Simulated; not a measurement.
# A two-dimensional sheet of SnO: thickness against lattice constant, part 2 of 4

A grid of calculations on a two-dimensional sheet of SnO (4 atoms in the cell), to see where the energy is lowest and how it rises around there.

DFT PBE+D3(BJ), scalar-relativistic, plane waves, PAW.

## Step 3: The relaxation

Input file input.yaml:

```yaml
crystal:
  lattice:
    - [3.802, 0.0, 0.0]
    - [0.0, 3.802, 0.0]
    - [0.0, 0.0, 4.836]
  atoms:
    - { symbol: Sn, position: [0.0, 0.5, 0.2385] }
    - { symbol: Sn, position: [0.5, 0.0, 0.7615] }
    - { symbol: O, position: [0.0, 0.0, 0.0] }
    - { symbol: O, position: [0.5, 0.5, 0.0] }
basis:
  ecutwfc: 420
kpoints:
  mp_grid: { grid: [12, 12, 10] }
hamiltonian:
  xc: pbe
  dispersion: d3bj
scf:
  occupations: { method: gaussian, width: 0.1 }
output:
  forces: true
  stress: true
  eigenvalues: true
relax:
  adjacent_minimum: "off"
  f_tol: 0.005
  max_steps: 80
  cell: { stress_tol: 0.05 }
```

Launch:

```bash
dft run input.yaml --threads 1 --pin off --max-ram 3072MiB --backend cpu --events-out ev --progress --plain --runs-dir out
```

The program printed:

```text
Warning: RAYON_NUM_THREADS=1 ignored (pool sized by the plan → 1); use --threads N
Engine: dft, x86_64-unknown-linux-gnu
Pseudopotentials: kind: paw
Pseudopotential: Sn, paw, valence charge 14, recommended cutoff 420 eV (normal), Sn.paw
Pseudopotential: O, paw, valence charge 6, recommended cutoff 420 eV (normal), O.paw
Functional definition: PBE
  parameter kappa = 0.804
  parameter beta = 0.06672455060314922
  exchange = pbe_x(kappa = kappa, mu = beta*pi^2/3)
  correlation = pbe_c(beta = beta)
Crystal: 4 atoms, lattice volume = 69.905 Å³
Basis set: ecut = 420 eV, 1361 PW (Γ), exchange–correlation on 54×54×72 points (8 copies of the dense FFT grid, shifted against one another)
Bands: 24, of which v1, the nominal top of the filled ones, is band 20 counted from 1 (19 counted from 0)
Symmetry: 16 space group operations
Space group: P4/nmm (ITA 129), of the structure as read, at distance tolerance 4.1e-5 Å
k-points: 168 of 1440
Non-local potential: Sn, projectors of the file, l = 0: 2, l = 1: 2, l = 2: 2, l = 3: 2
Non-local potential: O, projectors of the file, l = 0: 2, l = 1: 2, l = 2: 1
PAW form: soft (Blöchl's): semilocal exchange-correlation on the pseudo side does not see the compensation charge
PAW one-centre angular grid: Sn, 590 points (default); XC on 64 Gauss nodes
PAW one-centre angular grid: O, 110 points (default); XC on 64 Gauss nodes
Initial density: superposition of atomic densities (neutral atoms: chi_scale 0, normalization atom), corrected by the library's trained network
Initial wavefunctions: pseudopotential atomic-orbital guess
Functional: x = pbe(κ = 0.804, μ = 0.2195149727645171), c = pbe(β = 0.06672455060314922)
SCF iter   1: F=—  HF=-13184.295552 eV  |F-HF|=—  |Δ(HF+E_count)|=         —  Δρ=1.55e-3  dr2=1.03e-3  ethr=1.77e-3  ⟨swp⟩=5.8  Hψ=18388  notcnv=0
preconditioner: auto → Resta (q_TF=auto, 2.486 Å⁻¹)  ε∞=3.4  [insulator: Δε(μ)=0.151 eV  Ē_g=18.138 eV  σ=0.100 eV  W_gap=0.67  n_scr=18 (ndim 8)  ℏωp=28.1 eV  f_vac=0.018  D(μ)=0.08/eV (n_scr^D=0)  ε∞_Penn≈3.4]
SCF iter   2: F=—  HF=-13184.295426 eV  |F-HF|=—  |Δ(HF+E_count)|=   1.26e-4  Δρ=9.14e-4  dr2=3.64e-4  ethr=2.57e-6  ⟨swp⟩=2.0  Hψ=8713  notcnv=0
SCF iter   3: F=—  HF=-13184.295782 eV  |F-HF|=—  |Δ(HF+E_count)|=   3.56e-4  Δρ=2.54e-4  dr2=2.98e-5  ethr=9.09e-7  ⟨swp⟩=2.0  Hψ=7390  notcnv=0
SCF iter   4: F=—  HF=-13184.295775 eV  |F-HF|=—  |Δ(HF+E_count)|=   6.87e-6  Δρ=9.30e-5  dr2=4.66e-6  ethr=7.45e-8  ⟨swp⟩=2.0  Hψ=7390  notcnv=0
SCF iter   5: F=—  HF=-13184.295778 eV  |F-HF|=—  |Δ(HF+E_count)|=   2.85e-6  Δρ=5.85e-5  dr2=2.49e-6  ethr=1.16e-8  ⟨swp⟩=2.5  Hψ=7514  notcnv=0
SCF iter   6: F=—  HF=-13184.295778 eV  |F-HF|=—  |Δ(HF+E_count)|=   4.21e-8  Δρ=2.54e-5  dr2=4.00e-7  ethr=6.23e-9  ⟨swp⟩=2.0  Hψ=5679  notcnv=0
SCF iter   7: F=-13184.295778 eV  HF=-13184.295778 eV  |F-HF|=6.61e-9  |Δ(HF+E_count)|=   3.35e-8  Δρ=4.55e-6  dr2=1.41e-8  ethr=2.50e-10  ⟨swp⟩=5.7  Hψ=16112  notcnv=0
SCF 1 converged in 7 iterations: F = -13184.295778 eV  dr2 = 1.41e-8
relax step   1: F+E_penalty+E_count = -13184.29577809 eV  Δ(F+E_penalty+E_count) = +0.000e0 eV  max|allowed force component| = 3.633e-1 eV/Å  Δτ_max = 0.0000 Å  P = +2.043 GPa  Ω = 69.905 Å³  (7 SCF iters, dr2 threshold 1.00e-7 eV, accepted)
Crystal: 4 atoms, lattice volume = 69.401 Å³
Basis set: ecut = 420 eV, 1351 PW (Γ), exchange–correlation on 54×54×72 points (8 copies of the dense FFT grid, shifted against one another)
Initial density: handed on by an earlier stage of this run
Initial wavefunctions: those handed on with the density
iter 1 solved again at ethr=1.91e-5 eV; its pass at ethr=3.10e-3 eV (dr2=7.66e-3 eV) is discarded
SCF iter   1: F=—  HF=-13184.308823 eV  |F-HF|=—  |Δ(HF+E_count)|=         —  Δρ=4.09e-3  dr2=7.66e-3  ethr=1.91e-5  ⟨swp⟩=1.7  Hψ=24642  notcnv=0
preconditioner: auto → Kerker (q_TF=auto, 2.489 Å⁻¹)  [metal: Δε(μ)=0.119 eV  Ē_g=18.003 eV  σ=0.100 eV  W_gap=0.50  n_scr=18 (ndim 8)  ℏωp=28.2 eV  f_vac=0.014  D(μ)=0.19/eV (n_scr^D=0)]
SCF iter   2: F=—  HF=-13184.307204 eV  |F-HF|=—  |Δ(HF+E_count)|=   1.62e-3  Δρ=1.85e-3  dr2=1.93e-3  ethr=1.91e-5  ⟨swp⟩=2.6  Hψ=6779  notcnv=0
preconditioner: auto → Resta (q_TF=auto, 2.489 Å⁻¹)  ε∞=3.4  [insulator: Δε(μ)=0.136 eV  Ē_g=18.016 eV  σ=0.100 eV  W_gap=0.54  n_scr=18 (ndim 8)  ℏωp=28.2 eV  f_vac=0.014  D(μ)=0.17/eV (n_scr^D=0)  ε∞_Penn≈3.4]
SCF iter   3: F=—  HF=-13184.306845 eV  |F-HF|=—  |Δ(HF+E_count)|=   3.59e-4  Δρ=1.04e-3  dr2=6.31e-4  ethr=4.83e-6  ⟨swp⟩=2.8  Hψ=7280  notcnv=0
SCF iter   4: F=—  HF=-13184.306732 eV  |F-HF|=—  |Δ(HF+E_count)|=   1.13e-4  Δρ=2.01e-4  dr2=3.37e-5  ethr=1.58e-6  ⟨swp⟩=2.0  Hψ=5417  notcnv=0
SCF iter   5: F=—  HF=-13184.306740 eV  |F-HF|=—  |Δ(HF+E_count)|=   8.49e-6  Δρ=7.38e-5  dr2=3.61e-6  ethr=8.43e-8  ⟨swp⟩=2.4  Hψ=6433  notcnv=0
SCF iter   6: F=-13184.306745 eV  HF=-13184.306745 eV  |F-HF|=2.34e-7  |Δ(HF+E_count)|=   4.30e-6  Δρ=1.39e-5  dr2=1.42e-7  ethr=1.00e-9  ⟨swp⟩=3.9  Hψ=18034  notcnv=0
SCF 2 converged in 6 iterations: F = -13184.306745 eV  dr2 = 1.42e-7
relax step   2: F+E_penalty+E_count = -13184.30674488 eV  Δ(F+E_penalty+E_count) = -1.097e-2 eV  max|allowed force component| = 2.141e-1 eV/Å  Δτ_max = 0.0417 Å  P = -0.093 GPa  Ω = 69.401 Å³  energy of the carried Pulay correction = +1.489e-3 eV  (6 SCF iters, dr2 threshold 4.00e-7 eV, accepted)
Crystal: 4 atoms, lattice volume = 70.221 Å³
Basis set: ecut = 420 eV, 1359 PW (Γ), exchange–correlation on 54×54×72 points (8 copies of the dense FFT grid, shifted against one another)
iter 1 solved again at ethr=4.76e-6 eV; its pass at ethr=3.10e-3 eV (dr2=1.91e-3 eV) is discarded
SCF iter   1: F=—  HF=-13184.308774 eV  |F-HF|=—  |Δ(HF+E_count)|=         —  Δρ=1.91e-3  dr2=1.90e-3  ethr=4.76e-6  ⟨swp⟩=1.1  Hψ=22405  notcnv=0
preconditioner: auto → Resta (q_TF=auto, 2.484 Å⁻¹)  ε∞=3.4  [insulator: Δε(μ)=0.157 eV  Ē_g=18.044 eV  σ=0.100 eV  W_gap=0.73  n_scr=18 (ndim 8)  ℏωp=28.0 eV  f_vac=0.014  D(μ)=0.09/eV (n_scr^D=0)  ε∞_Penn≈3.4]
SCF iter   2: F=—  HF=-13184.308288 eV  |F-HF|=—  |Δ(HF+E_count)|=   4.86e-4  Δρ=8.39e-4  dr2=2.84e-4  ethr=4.74e-6  ⟨swp⟩=2.6  Hψ=7151  notcnv=0
SCF iter   3: F=—  HF=-13184.308231 eV  |F-HF|=—  |Δ(HF+E_count)|=   5.72e-5  Δρ=4.12e-4  dr2=8.76e-5  ethr=7.10e-7  ⟨swp⟩=2.9  Hψ=7399  notcnv=0
SCF iter   4: F=—  HF=-13184.308217 eV  |F-HF|=—  |Δ(HF+E_count)|=   1.32e-5  Δρ=1.02e-4  dr2=6.75e-6  ethr=2.19e-7  ⟨swp⟩=2.0  Hψ=5195  notcnv=0
SCF iter   5: F=-13184.308218 eV  HF=-13184.308218 eV  |F-HF|=2.73e-8  |Δ(HF+E_count)|=   2.83e-7  Δρ=2.22e-5  dr2=3.67e-7  ethr=1.00e-9  ⟨swp⟩=4.3  Hψ=18741  notcnv=0
SCF 3 converged in 5 iterations: F = -13184.308218 eV  dr2 = 3.67e-7
relax step   3: F+E_penalty+E_count = -13184.30821771 eV  Δ(F+E_penalty+E_count) = -1.473e-3 eV  max|allowed force component| = 2.283e-2 eV/Å  Δτ_max = 0.0195 Å  P = -0.042 GPa  Ω = 70.221 Å³  energy of the carried Pulay correction = -9.256e-4 eV  (5 SCF iters, dr2 threshold 4.00e-7 eV, accepted)
Crystal: 4 atoms, lattice volume = 70.199 Å³
iter 1 solved again at ethr=1.14e-8 eV; its pass at ethr=3.10e-3 eV (dr2=4.58e-6 eV) is discarded
SCF iter   1: F=—  HF=-13184.308362 eV  |F-HF|=—  |Δ(HF+E_count)|=         —  Δρ=1.31e-4  dr2=5.94e-6  ethr=1.14e-8  ⟨swp⟩=3.0  Hψ=23757  notcnv=0
preconditioner: auto → Resta (q_TF=auto, 2.484 Å⁻¹)  ε∞=3.4  [insulator: Δε(μ)=0.154 eV  Ē_g=18.033 eV  σ=0.100 eV  W_gap=0.72  n_scr=18 (ndim 8)  ℏωp=28.0 eV  f_vac=0.013  D(μ)=0.10/eV (n_scr^D=0)  ε∞_Penn≈3.4]
SCF iter   2: F=—  HF=-13184.308358 eV  |F-HF|=—  |Δ(HF+E_count)|=   3.41e-6  Δρ=6.72e-5  dr2=1.91e-6  ethr=1.14e-8  ⟨swp⟩=2.0  Hψ=6989  notcnv=0
SCF iter   3: F=—  HF=-13184.308359 eV  |F-HF|=—  |Δ(HF+E_count)|=   3.04e-7  Δρ=1.37e-5  dr2=1.22e-7  ethr=4.78e-9  ⟨swp⟩=2.3  Hψ=5505  notcnv=0
SCF iter   4: F=-13184.308359 eV  HF=-13184.308359 eV  |F-HF|=3.66e-8  |Δ(HF+E_count)|=   4.69e-8  Δρ=9.76e-6  dr2=5.21e-8  ethr=1.86e-10  ⟨swp⟩=5.3  Hψ=14730  notcnv=0
SCF 4 converged in 4 iterations: F = -13184.308359 eV  dr2 = 5.21e-8
relax step   4: F+E_penalty+E_count = -13184.30835876 eV  Δ(F+E_penalty+E_count) = -1.411e-4 eV  max|allowed force component| = 1.257e-3 eV/Å  Δτ_max = 0.0006 Å  P = -0.001 GPa  Ω = 70.199 Å³  energy of the carried Pulay correction = -8.618e-4 eV  (4 SCF iters, dr2 threshold 7.46e-8 eV, accepted)
Basis set: ecut = 420 eV, 1359 PW (Γ), exchange–correlation on 54×54×64 points (8 copies of the dense FFT grid, shifted against one another)
Initial wavefunctions: pseudopotential atomic-orbital guess (no wavefunctions were taken with the density)
iter 1 solved again at ethr=1.96e-7 eV; its pass at ethr=3.10e-3 eV (dr2=7.84e-5 eV) is discarded
SCF iter   1: F=—  HF=-13184.309645 eV  |F-HF|=—  |Δ(HF+E_count)|=         —  Δρ=1.19e-4  dr2=8.26e-7  ethr=1.96e-7  ⟨swp⟩=2.9  Hψ=28642  notcnv=0
preconditioner: auto → Resta (q_TF=auto, 2.484 Å⁻¹)  ε∞=3.4  [insulator: Δε(μ)=0.154 eV  Ē_g=18.033 eV  σ=0.100 eV  W_gap=0.72  n_scr=18 (ndim 8)  ℏωp=28.0 eV  f_vac=0.014  D(μ)=0.10/eV (n_scr^D=0)  ε∞_Penn≈3.4]
SCF iter   2: F=—  HF=-13184.309676 eV  |F-HF|=—  |Δ(HF+E_count)|=   3.04e-5  Δρ=6.06e-5  dr2=2.05e-7  ethr=2.06e-9  ⟨swp⟩=2.4  Hψ=6483  notcnv=0
SCF iter   3: F=—  HF=-13184.309689 eV  |F-HF|=—  |Δ(HF+E_count)|=   1.39e-5  Δρ=9.22e-6  dr2=5.12e-8  ethr=5.12e-10  ⟨swp⟩=2.0  Hψ=5715  notcnv=0
SCF iter   4: F=—  HF=-13184.309689 eV  |F-HF|=—  |Δ(HF+E_count)|=   6.99e-9  Δρ=2.18e-6  dr2=1.92e-9  ethr=1.28e-10  ⟨swp⟩=2.0  Hψ=5117  notcnv=0
SCF iter   5: F=—  HF=-13184.309689 eV  |F-HF|=—  |Δ(HF+E_count)|=   1.53e-9  Δρ=9.62e-7  dr2=6.04e-10  ethr=4.80e-12  ⟨swp⟩=2.0  Hψ=5742  notcnv=0
SCF iter   6: F=—  HF=-13184.309689 eV  |F-HF|=—  |Δ(HF+E_count)|=  9.46e-11  Δρ=2.59e-7  dr2=4.03e-11  ethr=1.51e-12  ⟨swp⟩=2.0  Hψ=5136  notcnv=0
SCF iter   7: F=-13184.309689 eV  HF=-13184.309689 eV  |F-HF|=1.82e-12  |Δ(HF+E_count)|=  5.46e-12  Δρ=7.71e-8  dr2=3.61e-12  ethr=1.00e-12  ⟨swp⟩=5.0  Hψ=13705  notcnv=0
SCF 5 converged in 7 iterations: F = -13184.309689 eV  dr2 = 3.61e-12
relax step   5: F+E_penalty+E_count = -13184.30968943 eV  Δ(F+E_penalty+E_count) = -1.331e-3 eV  max|allowed force component| = 1.539e-3 eV/Å  Δτ_max = 0.0000 Å  P = +0.016 GPa  Ω = 70.199 Å³  stress off target by 1.08e-1 GPa  SCF on the basis re-selected at this cell (its energy is not comparable with the rows above)  (7 SCF iters)
basis re-selected at this cell: Δ(F+E_penalty+E_count) = -1.331e-3 eV, ΔP = +0.016 GPa vs the last step (what re-selecting the basis moved, of the pressure what is left beyond the Pulay correction that the steps carried, after the strain that the cell walked since its last selection, with what the two solves' SCF thresholds leave and, on support functions, any second-order correction that the steps lacked; it is no measure of the basis error at this ecutwfc). The dense FFT grid was sized anew with the basis: this SCF ran on 27×27×32 points, the steps before it on 27×27×36, so part of this shift can come from that change (see relax.cell in the input reference). This SCF's stress stands 1.08e-1 GPa from its target on what of the cell is left free (relax.cell.stress_tol is 5.00e-2 GPa) and its largest allowed force component is 1.54e-3 eV/Å (relax.f_tol is 5.00e-3 eV/Å): not within both, so this SCF does not close the relaxation
Crystal: 4 atoms, lattice volume = 70.114 Å³
iter 1 solved again at ethr=3.36e-8 eV; its pass at ethr=3.10e-3 eV (dr2=1.34e-5 eV) is discarded
SCF iter   1: F=—  HF=-13184.310012 eV  |F-HF|=—  |Δ(HF+E_count)|=         —  Δρ=1.70e-4  dr2=1.50e-5  ethr=3.36e-8  ⟨swp⟩=3.0  Hψ=24134  notcnv=0
preconditioner: auto → Resta (q_TF=auto, 2.485 Å⁻¹)  ε∞=3.4  [insulator: Δε(μ)=0.156 eV  Ē_g=18.031 eV  σ=0.100 eV  W_gap=0.72  n_scr=18 (ndim 8)  ℏωp=28.0 eV  f_vac=0.014  D(μ)=0.10/eV (n_scr^D=0)  ε∞_Penn≈3.4]
SCF iter   2: F=—  HF=-13184.309997 eV  |F-HF|=—  |Δ(HF+E_count)|=   1.57e-5  Δρ=8.90e-5  dr2=4.14e-6  ethr=3.36e-8  ⟨swp⟩=2.1  Hψ=5105  notcnv=0
SCF iter   3: F=—  HF=-13184.309997 eV  |F-HF|=—  |Δ(HF+E_count)|=   7.18e-7  Δρ=4.87e-5  dr2=1.52e-6  ethr=1.03e-8  ⟨swp⟩=2.1  Hψ=5222  notcnv=0
SCF iter   4: F=—  HF=-13184.309997 eV  |F-HF|=—  |Δ(HF+E_count)|=   1.40e-7  Δρ=8.48e-6  dr2=3.28e-8  ethr=3.80e-9  ⟨swp⟩=2.0  Hψ=5294  notcnv=0
SCF iter   5: F=-13184.309997 eV  HF=-13184.309997 eV  |F-HF|=3.26e-9  |Δ(HF+E_count)|=   2.97e-8  Δρ=2.23e-6  dr2=3.18e-9  ethr=7.24e-11  ⟨swp⟩=5.3  Hψ=15343  notcnv=0
SCF 6 converged in 5 iterations: F = -13184.309997 eV  dr2 = 3.18e-9
relax step   6: F+E_penalty+E_count = -13184.30999745 eV  Δ(F+E_penalty+E_count) = -3.080e-4 eV  max|allowed force component| = 2.478e-3 eV/Å  Δτ_max = 0.0014 Å  P = +0.007 GPa  Ω = 70.114 Å³  energy of the carried Pulay correction = +2.263e-4 eV  (5 SCF iters, dr2 threshold 2.90e-8 eV, accepted)
iter 1 solved again at ethr=1.72e-7 eV; its pass at ethr=3.10e-3 eV (dr2=6.86e-5 eV) is discarded
SCF iter   1: F=—  HF=-13184.309829 eV  |F-HF|=—  |Δ(HF+E_count)|=         —  Δρ=1.49e-5  dr2=3.06e-8  ethr=1.72e-7  ⟨swp⟩=3.1  Hψ=29062  notcnv=0
eigensolver tolerance schedule: the retry pair's looser diagonalisation over-reported the residual by 2241.07 of it (diagonalisation noise at 0.14 of the residual, at the tolerance the schedule requests for it); recorded, not acted on — ethr = c·dr2/N_el stays at c = 1.0e-1
preconditioner: auto → Resta (q_TF=auto, 2.485 Å⁻¹)  ε∞=3.4  [insulator: Δε(μ)=0.157 eV  Ē_g=18.033 eV  σ=0.100 eV  W_gap=0.73  n_scr=18 (ndim 8)  ℏωp=28.0 eV  f_vac=0.014  D(μ)=0.10/eV (n_scr^D=0)  ε∞_Penn≈3.4]
SCF iter   2: F=—  HF=-13184.309813 eV  |F-HF|=—  |Δ(HF+E_count)|=   1.62e-5  Δρ=8.12e-6  dr2=1.98e-8  ethr=7.65e-11  ⟨swp⟩=3.3  Hψ=8571  notcnv=0
SCF iter   3: F=—  HF=-13184.309813 eV  |F-HF|=—  |Δ(HF+E_count)|=   1.01e-8  Δρ=4.26e-6  dr2=2.11e-9  ethr=4.96e-11  ⟨swp⟩=2.0  Hψ=5153  notcnv=0
SCF iter   4: F=—  HF=-13184.309813 eV  |F-HF|=—  |Δ(HF+E_count)|=   9.07e-9  Δρ=1.16e-6  dr2=5.91e-10  ethr=5.27e-12  ⟨swp⟩=2.0  Hψ=5704  notcnv=0
SCF iter   5: F=-13184.309813 eV  HF=-13184.309813 eV  |F-HF|=2.55e-11  |Δ(HF+E_count)|=  4.22e-10  Δρ=1.79e-7  dr2=3.23e-11  ethr=1.00e-12  ⟨swp⟩=4.0  Hψ=16951  notcnv=0
SCF 7 converged in 5 iterations: F = -13184.309813 eV  dr2 = 3.23e-11
relax step   7: F+E_penalty+E_count = -13184.30981291 eV  Δ(F+E_penalty+E_count) = +1.845e-4 eV  max|allowed force component| = 2.574e-3 eV/Å  Δτ_max = 0.0000 Å  P = +0.005 GPa  Ω = 70.114 Å³  stress off target by 1.18e-2 GPa  SCF on the basis re-selected at this cell (its energy is not comparable with the rows above)  (5 SCF iters)
basis re-selected at this cell: Δ(F+E_penalty+E_count) = +1.845e-4 eV, ΔP = -0.002 GPa vs the last step (what re-selecting the basis moved, of the pressure what is left beyond the Pulay correction that the steps carried, after the strain that the cell walked since its last selection, with what the two solves' SCF thresholds leave and, on support functions, any second-order correction that the steps lacked; it is no measure of the basis error at this ecutwfc). This SCF's stress stands 1.18e-2 GPa from its target on what of the cell is left free (relax.cell.stress_tol is 5.00e-2 GPa) and its largest allowed force component is 2.57e-3 eV/Å (relax.f_tol is 5.00e-3 eV/Å): within both
SCF converged after 5 iterations
Free energy (F): -13184.309813 eV
Harris-Foulkes:  -13184.309813 eV  (|F-HF|=2.55e-11)
Internal energy: -13184.309333 eV  (E = F + TS)
E sigma→0 (E₀):  -13184.309573 eV
Entropy (-TS):   -0.000480 eV (-0.120 meV/atom)
Fermi energy:    9.972539 eV
--- Per-component energies (eV) ---
  E_band       = -183.966570
  E_kinetic    = 723.447233
  E_local      = -2613.069782  (includes V_loc(G=0)·N_el)
  E_nonlocal   = 32.045332
  E_hartree    = 1417.992489
  E_xc         = -912.878408
  E_vxc        = -380.519887  (∫ρ·V_xc dr)
  E_paw        = -8588.904427  (= ΣΔE_a)
  E_vpaw       = -781.859389  (= ΣTr[D̂ρ^β])
  E_aug_tail   = 0.004787  (compensation charges beyond the density's cutoff)
  E_ewald      = -3242.007584
  E_disp       = -0.938972  (pairwise vdW)
  E_smearing   = -0.000480  (= −TS)
  E_closure    = -0.000000  (closes the sum)
  Σ components = -13184.309813   (vs F -13184.309813, Δ=0.00e0)
--- Forces (eV/Å), atoms counted from 1 ---
  atom   1  Sn     0.00000000     0.00000000     0.00257435
  atom   2  Sn     0.00000000     0.00000000    -0.00257435
  atom   3  O      0.00000000     0.00000000     0.00000000
  atom   4  O      0.00000000     0.00000000     0.00000000
  max |Σ_I F_I| component: 0.00e0 eV/Å
--- Stress (GPa, compression-positive) ---
        0.011797       0.000000       0.000000
        0.000000       0.011797       0.000000
        0.000000       0.000000      -0.010078
  P = ⅓ Tr σ = 0.0045 GPa (0.045 kbar)
--- Band table (eV; the first three rows and the last of 168) ---
  k-point 0: bands = ["-12.0299", "-11.6327", "-11.6327", "-11.6292", "-11.5988", "-11.5832", "-11.5413", "-11.5286", "-11.5092", "-11.5092", "-10.0836", "-7.5726", "2.4979", "3.1520", "3.8211", "3.8211", "6.5663", "6.8600", "6.8600", "9.9024", "12.0910", "14.4272", "14.4272", "14.5962"]
  k-point 1: bands = ["-12.0280", "-11.6310", "-11.6303", "-11.6303", "-11.5975", "-11.5818", "-11.5426", "-11.5298", "-11.5120", "-11.5120", "-10.0796", "-7.5727", "2.0673", "3.6832", "3.8336", "3.8336", "6.5585", "6.8586", "6.8586", "9.8354", "11.9514", "14.1021", "14.1021", "14.6010"]
  k-point 2: bands = ["-12.0230", "-11.6360", "-11.6233", "-11.6233", "-11.5937", "-11.5777", "-11.5464", "-11.5334", "-11.5199", "-11.5199", "-10.0690", "-7.5730", "1.5356", "3.8668", "3.8668", "4.5146", "6.5369", "6.8543", "6.8543", "9.5803", "11.7074", "13.5704", "13.5704", "14.4142"]
  k-point 167: bands = ["-11.9340", "-11.9340", "-11.6034", "-11.6034", "-11.5740", "-11.5740", "-11.5495", "-11.5495", "-11.5117", "-11.5117", "-8.4216", "-8.4216", "1.1479", "1.1479", "4.4494", "4.4494", "7.1561", "7.1561", "7.5078", "7.5078", "12.2373", "12.2373", "14.1276", "14.1276"]
--- Relaxed structure (5 steps of the walk, 5 accepted, 2 SCFs on fresh bases) ---
  F+E_penalty+E_count = -13184.30981291 eV   max|allowed force component| = 2.574e-3 eV/Å   (the final SCF, on the basis selected at the relaxed cell)
  cell:  # Å, volume = 70.1143 Å³
    - [3.837096326806202, 1.1109532311637388e-35, 0.0]
    - [1.1109532311637388e-35, 3.837096326806202, 0.0]
    - [0.0, 0.0, 4.762128628315171]
  atoms:
    - { symbol: Sn, position: [1.2404217084426663e-35, 0.5, 0.24324221058773304] }
    - { symbol: Sn, position: [0.5, 1.8550673605822516e-36, 0.756757789412267] }
    - { symbol: O, position: [-1.3121509797185135e-35, -8.656981016050513e-37, 5.380655942856101e-19] }
    - { symbol: O, position: [0.5, 0.5, 5.380655942856101e-19] }
```

Run time: 1.8 min. Hardware: 1 thread of AMD EPYC 7R43 (Zen 3), shared host; peak memory 0.56 GiB.

Step by step:

```csv
step,energy from step 1 (eV/cell),largest force component (eV/Å),pressure (GPa),volume (Å³)
1,0.0000,0.3633,2.04,69.91
2,-0.0110,0.2141,-0.09,69.40
3,-0.0124,0.0228,-0.04,70.22
4,-0.0126,0.0013,0.00,70.20
5,-0.0139,0.0015,0.02,70.20
6,-0.0142,0.0025,0.01,70.11
7,-0.0140,0.0026,0.00,70.11
```

Step 1 is the start. Steps 5, 7 each repeat the geometry before them on a plane-wave basis chosen anew, so the energy can jump there without any move.

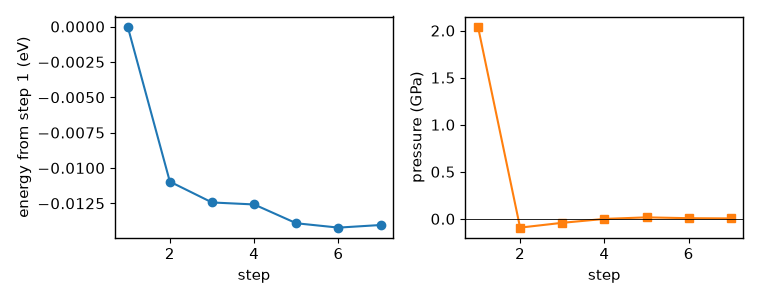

Energy and pressure along the relaxation.

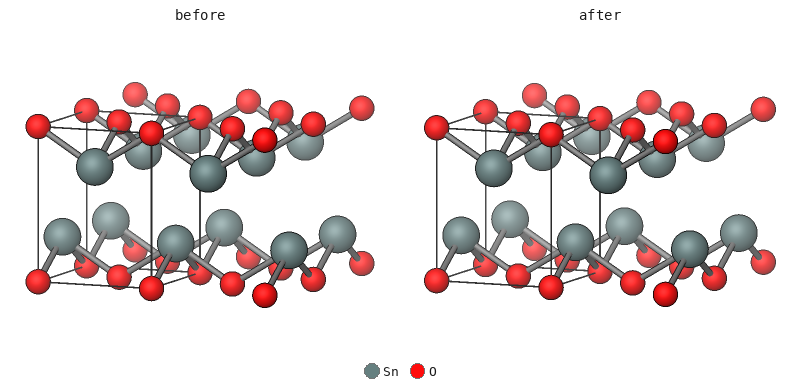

Before and after, at one scale. The change is too small to see at this scale.

|  | before | after | change |
| --- | --- | --- | --- |
| a (Å) | 3.802 | 3.837 | +0.9 % |
| b (Å) | 3.802 | 3.837 | +0.9 % |
| c (Å) | 4.836 | 4.762 | -1.5 % |
| volume (Å³/atom) | 17.48 | 17.53 | +0.3 % |
| shortest distance (Å) | 2.224 | 2.241 | +0.8 % |
| space group (0.01 Å) | P4/nmm | P4/nmm | same |

The run keeps the 16 symmetry operations of the start, so it could not have lowered the symmetry.

(Continued in part 3 of 4.)
